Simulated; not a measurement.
# The crystal structure of LaSe

LaSe (space group Fm3̄m, No. 225), a = 6.019 Å. The picture shows the structure after relaxing cell and atoms with PBEsol.

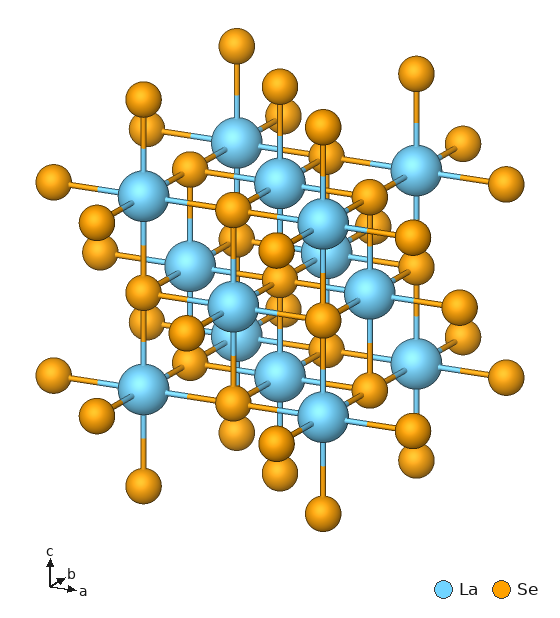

Atoms beyond the cell are drawn where they complete the neighbours of those inside.

Each La has six Se neighbours, 3.01 Å away, at the corners of a regular octahedron. The LaSe₆ octahedra share edges and corners with one another. Each Se is bound to six La. The bonds link all atoms into one three-dimensional net.

The conventional cell holds 4 formula units in 218.1 Å³, which makes a density of 6.64 g/cm³. The relaxed cell's volume is 2.0 % smaller than the measured one.

Cost of the run (cell relaxation, PBEsol, LaSe, 2 atoms, k-mesh 12×12×12, cutoff 420 eV): 18 s of wall time on 2 threads of Arm Neoverse N1, shared host.
